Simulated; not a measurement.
# AlH2O+ (quintet): one geometry, many settings

What do other methods and options give for AlH2O+ (quintet) at this geometry, and how long do they take?

Method: the settings change from run to run; program: unnamed code, Gaussian basis.

37 further runs of the same task are left out: 16 for a known fault of the program, 10 that didn't finish, 11 set aside as unsound or not needed.

## 1. The geometry

The geometry is a PBE0/def2-TZVP stationary point (not a proven minimum) of the parent state, kept for this charge and spin.

4 atoms, charge 1, spin multiplicity 5.

Atoms are counted from 1 here; the program's logs count them from 0.

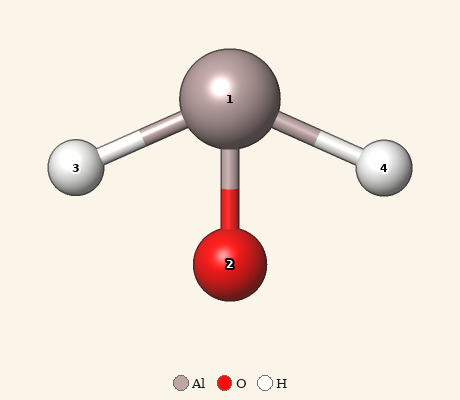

The structure; aluminium light grey, oxygen red, hydrogen white; atoms are numbered from 1 in the order of the file.

## 2. NEVPT2(8,6)/6-31G*

Input file in.yaml:

```yaml
crystal:
  periodic: [false, false, false]
  atoms:
    - {symbol: Al, position_ang: [0.000000, 0.000000, 0.653528]}
    - {symbol: O, position_ang: [0.000000, 0.000000, -1.093006]}
    - {symbol: H, position_ang: [0.000000, -1.622098, -0.072304]}
    - {symbol: H, position_ang: [0.000000, 1.622098, -0.072304]}
basis:
  gaussian: {orbitals: "6-31G*"}
total_charge: 1
magnetization: {spin_polarized: false, initial_magnetization: 4}
correlation: {method: sc_nevpt2, electrons: outside_noble_gas, active_space: {window: {electrons: 8, orbitals: 6}, states: [{multiplicity: 5, weights: [1, 0.5]}], root: 1}}
accuracy: high
```

Started as:

```
$ dft run in.yaml --threads 1 --pin off --events-out ev --progress --plain --max-ram 2393MiB
```

What it wrote:

```text
Functional definition: HF
  name "HF"
  cite "Fock, Z. Phys. 61, 126 (1930) doi:10.1007/BF01340294"
  parent pbe
  exchange = exact_x
  correlation = 0
732 factors; integrals over basis functions are off by at most 3.0e-9 eV
mean field evaluation 1: about -8632.9610 eV, gradient 3.5e1 eV
mean field evaluation 2: about -8633.0093 eV, gradient 3.5e1 eV
mean field evaluation 4: about -8636.2227 eV, gradient 6.8e0 eV
mean field evaluation 8: about -8636.4084 eV, gradient 6.3e-1 eV
mean field evaluation 16: about -8636.4115 eV, gradient 2.2e-8 eV
mean field evaluation 32: about -8636.0929 eV, gradient 1.2e0 eV
mean field evaluation 64: about -8635.8188 eV, gradient 4.7e-6 eV
mean field -8636.41152426 eV, -317.3822695466 hartree, gradient 3.0e-8 eV, S^2 6.000000; 8 other end points of the search recorded, 0 dependent functions left out
reference -8636.41152426 eV, -317.3822695466 hartree; 13, 9 occupied and 25, 29 virtual orbitals, 732 factors
state -8636.46754673 eV, -317.3843283345 hartree
state -8635.68941886 eV, -317.3557326627 hartree
state -8636.46754673 eV, -317.3843283345 hartree; corrected -8641.00624771 eV, -317.5511225190 hartree
state -8635.68941886 eV, -317.3557326627 hartree; corrected -8640.08324864 eV, -317.5172029288 hartree
Total energy: -8640.08324864 eV, -317.5172029288 hartree
```

Wall time 1.2 s (1 thread of Arm Neoverse V2, shared host).

From the report: 6 determinants; active occupations (of the averaged states) 2.00, 1.66, 1.33, 1.00, 1.00, 1.00.

## 3. NEVPT2(10,7)/STO-3G

Input file in.yaml:

```yaml
crystal:
  periodic: [false, false, false]
  atoms:
    - {symbol: Al, position_ang: [0.000000, 0.000000, 0.653528]}
    - {symbol: O, position_ang: [0.000000, 0.000000, -1.093006]}
    - {symbol: H, position_ang: [0.000000, -1.622098, -0.072304]}
    - {symbol: H, position_ang: [0.000000, 1.622098, -0.072304]}
basis:
  gaussian: {orbitals: STO-3G}
total_charge: 1
magnetization: {spin_polarized: false, initial_magnetization: 4}
correlation: {method: sc_nevpt2, electrons: valence, active_space: {window: {electrons: 10, orbitals: 7}}}
accuracy: high
```

The command is unchanged.

What it wrote:

```text
Functional definition: HF
  name "HF"
  cite "Fock, Z. Phys. 61, 126 (1930) doi:10.1007/BF01340294"
  parent pbe
  exchange = exact_x
  correlation = 0
270 factors; integrals over basis functions are off by at most 1.8e-9 eV
mean field evaluation 1: about -8530.3569 eV, gradient 1.6e1 eV
mean field evaluation 2: about -8530.4310 eV, gradient 1.6e1 eV
mean field evaluation 4: about -8532.4669 eV, gradient 1.9e0 eV
mean field evaluation 8: about -8532.5002 eV, gradient 5.8e-2 eV
mean field evaluation 16: about -8531.4111 eV, gradient 6.1e0 eV
mean field evaluation 32: about -8532.3899 eV, gradient 1.3e0 eV
mean field evaluation 64: about -8531.1997 eV, gradient 8.5e-1 eV
mean field -8532.49960037 eV, -313.5635767777 hartree, gradient 4.0e-8 eV, S^2 6.000000; 12 other end points of the search recorded, 0 dependent functions left out
reference -8532.49960037 eV, -313.5635767777 hartree; 13, 9 occupied and 3, 7 virtual orbitals, 270 factors
state -8532.88638619 eV, -313.5777908944 hartree
state -8532.88638619 eV, -313.5777908944 hartree; corrected -8533.97309558 eV, -313.6177267280 hartree
Total energy: -8533.97309558 eV, -313.6177267280 hartree
```

It took 0.27 s on 1 thread of Arm Neoverse V2, shared host.

From the report: 12 determinants; active occupations 2.00, 1.97, 1.97, 1.03, 1.03, 1.00, 1.00.

## 4. CCSD on ROHF/6-31G*

in.yaml, as its differences from that of step 3:

```diff
@@ -8,6 +8,5 @@
 basis:
-  gaussian: {orbitals: STO-3G}
+  gaussian: {orbitals: "6-31G*"}
 total_charge: 1
 magnetization: {spin_polarized: false, initial_magnetization: 4}
-correlation: {method: sc_nevpt2, electrons: valence, active_space: {window: {electrons: 10, orbitals: 7}}}
-accuracy: high
+correlation: {method: ccsd, electrons: outside_noble_gas}
```

Launched as before.

What it wrote, shortened:

```text
Functional definition: HF
  name "HF"
  cite "Fock, Z. Phys. 61, 126 (1930) doi:10.1007/BF01340294"
  parent pbe
[...]
354 factors; integrals over basis functions are off by at most 7.9e-4 eV
[...]
mean field -8636.41133097 eV, -317.3822624432 hartree, gradient 2.3e-6 eV, S^2 6.000000; 10 other end points of the search recorded, 0 dependent functions left out
[...]
determinant -8636.41133097 eV, -317.3822624432 hartree, with singles and doubles -8641.77010710 eV, -317.5791938337 hartree
determinant -8635.81861273 eV, -317.3604804498 hartree, with singles and doubles -8640.89448669 eV, -317.5470153773 hartree
determinant -8634.54620957 eV, -317.3137204961 hartree, with singles and doubles -8639.75857187 eV, -317.5052712775 hartree
determinant -8633.95707606 eV, -317.2920702390 hartree, with singles and doubles -8638.94266732 eV, -317.4752873384 hartree
determinant -8633.32669742 eV, -317.2689042513 hartree, with singles and doubles -8639.08068113 eV, -317.4803592522 hartree
6 core orbitals not correlated: weight in the atoms' cores, before any rotation towards them, 1.000 or more for the frozen orbitals, at most 0.000 for the correlated occupied ones
reference -8636.41133097 eV, -317.3822624432 hartree; 7, 3 occupied and 25, 29 virtual orbitals, 354 factors
second order -4.61966288 eV of doubles, -0.20630586 eV of singles
cycle   1  -5.36025733 eV  change   -1.5e-3 eV  update   1.3e-3
[...]
cycle   9  -5.36130566 eV  change    2.6e-6 eV  update   1.7e-6
Total energy: -8641.77263662 eV, -317.5792867920 hartree
```

Wall time 2.5 s (1 thread of Arm Neoverse V2, shared host).

From the report: correlation -5.3613 eV; T1 0.044; largest double amplitude 0.06.

## 5. NEVPT2(8,7)/cc-pVDZ

in.yaml, as its differences from that of step 4:

```diff
@@ -8,5 +8,5 @@
 basis:
-  gaussian: {orbitals: "6-31G*"}
+  gaussian: {orbitals: cc-pVDZ}
 total_charge: 1
 magnetization: {spin_polarized: false, initial_magnetization: 4}
-correlation: {method: ccsd, electrons: outside_noble_gas}
+correlation: {method: sc_nevpt2, electrons: outside_noble_gas, active_space: {window: {electrons: 8, orbitals: 7}}}
```

The command is unchanged.

What it wrote:

```text
Functional definition: HF
  name "HF"
  cite "Fock, Z. Phys. 61, 126 (1930) doi:10.1007/BF01340294"
  parent pbe
  exchange = exact_x
  correlation = 0
393 factors; integrals over basis functions are off by at most 1.1e-3 eV
mean field evaluation 1: about -8633.4234 eV, gradient 3.4e1 eV
mean field evaluation 2: about -8633.4868 eV, gradient 3.3e1 eV
mean field evaluation 4: about -8636.7040 eV, gradient 6.6e0 eV
mean field evaluation 8: about -8636.9050 eV, gradient 8.1e-1 eV
mean field evaluation 16: about -8636.9101 eV, gradient 2.3e-6 eV
mean field evaluation 32: about -8636.9019 eV, gradient 3.1e-1 eV
mean field evaluation 64: about -8636.3544 eV, gradient 3.7e-5 eV
mean field -8636.91014043 eV, -317.4005933529 hartree, gradient 2.3e-6 eV, S^2 6.000000; 8 other end points of the search recorded, 0 dependent functions left out
reference -8636.91014043 eV, -317.4005933529 hartree; 13, 9 occupied and 29, 33 virtual orbitals, 393 factors
state -8637.81722723 eV, -317.4339281779 hartree
state -8637.81722723 eV, -317.4339281779 hartree; corrected -8641.95106649 eV, -317.5858439686 hartree
Total energy: -8641.95106649 eV, -317.5858439686 hartree
```

Wall time 2 s (1 thread of Arm Neoverse V2, shared host).

From the report: 48 determinants; active occupations 1.99, 1.97, 1.01, 1.01, 1.00, 1.00, 0.03.

## 6. BCCD(T) on ROHF/def2-mTZVP

in.yaml, as its differences from that of step 5:

```diff
@@ -8,5 +8,7 @@
 basis:
-  gaussian: {orbitals: cc-pVDZ}
+  gaussian: {orbitals: def2-mTZVP}
 total_charge: 1
 magnetization: {spin_polarized: false, initial_magnetization: 4}
-correlation: {method: sc_nevpt2, electrons: outside_noble_gas, active_space: {window: {electrons: 8, orbitals: 7}}}
+correlation: {method: bccd_t, electrons: outside_noble_gas}
+scf: {lower_state_search: light}
+output: {forces: true}
```

Same command.

What it wrote, shortened:

```text
Functional definition: HF
  name "HF"
  cite "Fock, Z. Phys. 61, 126 (1930) doi:10.1007/BF01340294"
  parent pbe
[...]
476 factors; integrals over basis functions are off by at most 8.7e-4 eV
[...]
mean field -8637.72358943 eV, -317.4304870522 hartree, gradient 2.9e-6 eV, S^2 6.000000; 10 other end points of the search recorded, 0 dependent functions left out
[...]
determinant -8637.72358943 eV, -317.4304870522 hartree, with singles and doubles -8643.52470685 eV, -317.6436741854 hartree
determinant -8637.17554288 eV, -317.4103467131 hartree, with singles and doubles -8642.69866198 eV, -317.6133175963 hartree
determinant -8635.87453928 eV, -317.3625357125 hartree, with singles and doubles -8641.57113283 eV, -317.5718816641 hartree
determinant -8635.41704899 eV, -317.3457232547 hartree, with singles and doubles -8640.79761879 eV, -317.5434555477 hartree
[...]
6 core orbitals not correlated: weight in the atoms' cores, before any rotation towards them, 1.000 or more for the frozen orbitals, at most 0.000 for the correlated occupied ones
reference -8637.72358943 eV, -317.4304870522 hartree; 7, 3 occupied and 39, 43 virtual orbitals, 476 factors
second order -5.10766670 eV of doubles, -0.21046366 eV of singles
cycle   1  -5.80325866 eV  change   -1.6e-1 eV  update   2.9e-2
[...]
cycle  16  -5.82046857 eV  change    1.3e-8 eV  update   1.2e-7
perturbative correction -0.20270098 eV, -0.0074491237 hartree
[...]
Total energy: -8643.74675898 eV, -317.6518344507 hartree
Atom 0 at     0.000000     0.000000     0.653528 Å, force    -0.000000    -0.000000     3.334482 eV/Å
Atom 1 at     0.000000     0.000000    -1.093006 Å, force    -0.000000     0.000000    -2.463533 eV/Å
Atom 2 at     0.000000    -1.622098    -0.072304 Å, force    -0.000000    -1.235795    -0.435474 eV/Å
Atom 3 at     0.000000     1.622098    -0.072304 Å, force    -0.000000     1.235795    -0.435474 eV/Å
Dipole moment:    -0.000000     0.000000     0.549431 e Å
```

Wall time 9 s (1 thread of Arm Neoverse V2, shared host).

From the report: correlation -6.0232 eV; largest double amplitude 0.06.

## 7. CCSDT on ROHF/6-31G

in.yaml, as its differences from that of step 6:

```diff
@@ -8,7 +8,6 @@
 basis:
-  gaussian: {orbitals: def2-mTZVP}
+  gaussian: {orbitals: 6-31G, point_charges: [{charge: -0.50, position_ang: [4.891, 0.352, -0.372]}]}
 total_charge: 1
 magnetization: {spin_polarized: false, initial_magnetization: 4}
-correlation: {method: bccd_t, electrons: outside_noble_gas}
-scf: {lower_state_search: light}
+correlation: {method: ccsdt, electrons: valence, diis_vectors: 1}
 output: {forces: true}
```

The command is unchanged.

What it wrote, shortened:

```text
Functional definition: HF
  name "HF"
  cite "Fock, Z. Phys. 61, 126 (1930) doi:10.1007/BF01340294"
  parent pbe
[...]
525 factors; integrals over basis functions are off by at most 1.3e-7 eV
[...]
mean field -8636.50766996 eV, -317.3858028358 hartree, gradient 3.1e-6 eV, S^2 6.000000; 10 other end points of the search recorded, 0 dependent functions left out
[...]
determinant -8636.50766996 eV, -317.3858028358 hartree, with singles and doubles -8640.16523013 eV, -317.5202156929 hartree
determinant -8635.92667020 eV, -317.3644514884 hartree, with singles and doubles -8639.29805820 eV, -317.4883477125 hartree
determinant -8634.67238119 eV, -317.3183572178 hartree, with singles and doubles -8638.16320136 eV, -317.4466424928 hartree
determinant -8634.37356684 eV, -317.3073759927 hartree, with singles and doubles -8637.53611959 eV, -317.4235976626 hartree
[...]
6 core orbitals not correlated: weight in the atoms' cores, before any rotation towards them, 1.000 or more for the frozen orbitals, at most 0.000 for the correlated occupied ones
reference -8636.50766996 eV, -317.3858028358 hartree; 7, 3 occupied and 13, 17 virtual orbitals, 525 factors
second order -3.04106688 eV of doubles, -0.18528495 eV of singles
cycle   1  -3.32764909 eV  change   -9.4e-2 eV  update   9.7e-2
[...]
cycle  15  -3.78122836 eV  change    2.0e-8 eV  update   3.3e-7
[...]
Total energy: -8640.28889831 eV, -317.5247604148 hartree
Atom 0 at     0.000000     0.000000     0.653528 Å, force     0.251885     0.020191     6.213098 eV/Å
Atom 1 at     0.000000     0.000000    -1.093006 Å, force    -0.024888    -0.006981    -5.125959 eV/Å
Atom 2 at     0.000000    -1.622098    -0.072304 Å, force     0.042276    -1.646775    -0.576496 eV/Å
Atom 3 at     0.000000     1.622098    -0.072304 Å, force     0.040041     1.656567    -0.572170 eV/Å
Dipole moment:     0.060631     0.007047     0.594071 e Å
```

Run time: 11 s. Hardware: 1 thread of Arm Neoverse V2, shared host.

From the report: correlation -3.7812 eV; T1 0.046; largest double amplitude 0.09.

## 8. All runs side by side

Where basis and cores are those of an earlier UCCSDT(Q)/cc-pVDZ run (-8642.8001 eV), and the state is the same kind, the miss against it is given.

| level | correlated | functions | energy (eV) | from UCCSDT(Q) (meV) | time |
| --- | --- | --- | --- | --- | --- |
| NEVPT2(8,6)/6-31G* (excited root 1 of an average) | outside noble gas | 38 | -8640.0832 |  | 1.2 s |
| NEVPT2(10,7)/STO-3G | valence | 16 | -8533.9731 |  | 0.27 s |
| CCSD on ROHF/6-31G* | outside noble gas | 38 | -8641.7726 |  | 2.5 s |
| NEVPT2(8,7)/cc-pVDZ | outside noble gas | 42 | -8641.9511 | 849.0 | 2 s |
| BCCD(T) on ROHF/def2-mTZVP | outside noble gas | 52 | -8643.7468 |  | 9 s |
| CCSDT on ROHF/6-31G (beside a point charge) | valence | 26 | -8640.2889 |  | 11 s |

## 9. Results

| quantity | value |
| --- | --- |
| runs | 6 |
| quickest | NEVPT2(10,7)/STO-3G, 0.27 s |
| slowest | CCSDT on ROHF/6-31G (beside a point charge), 11 s |

In words: Total energies in different bases, with other cores or another treatment of relativity can't be set against each other. CCSDT on ROHF/6-31G (beside a point charge) took 41 times as long as NEVPT2(10,7)/STO-3G; the jobs differ in more than the method.
